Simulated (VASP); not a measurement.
# PtTe: electron bands

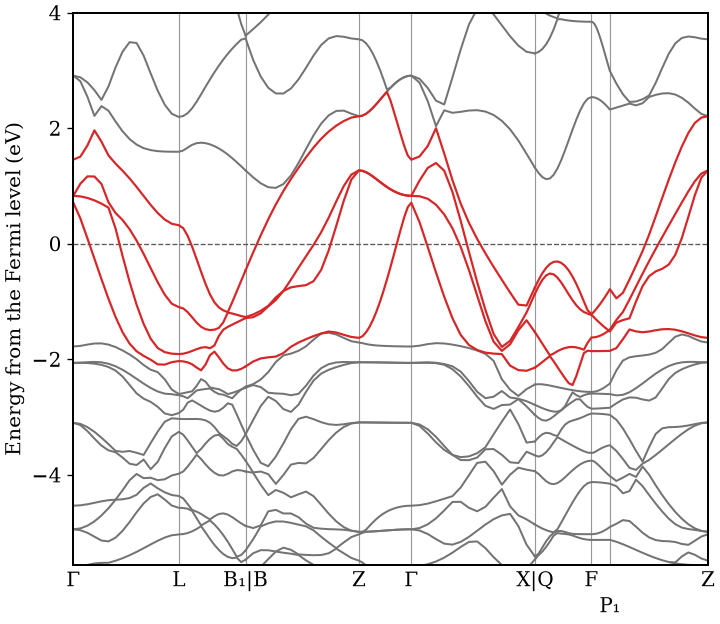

PtTe, trigonal, space group R3̄m (No. 166); a = 3.987 Å and c = 20.564 Å. These bands were calculated in VASP with the r²SCAN functional (6 × 6 × 6 k-points). Zero is the Fermi level.

Four bands cross the Fermi level on these lines, so there is no gap. The lowest of them runs from −2.45 eV between F and Q (about 33 % of the way from F) to 0.71 eV at Γ. Another, higher up, runs from −1.93 eV between Q and F (about 27 % of the way from Q) to 1.27 eV at Z. Spin–orbit coupling is left out; with Pt and Te in the crystal it would split and shift some of these bands, gaps included.

Run time: 3.6 min on 4 MPI ranks of Intel Xeon 6975P-C (Granite Rapids), shared host (VASP, SCF and bands, r2SCAN, TePt, 4 atoms, k-mesh 6×6×6, cutoff 400 eV).
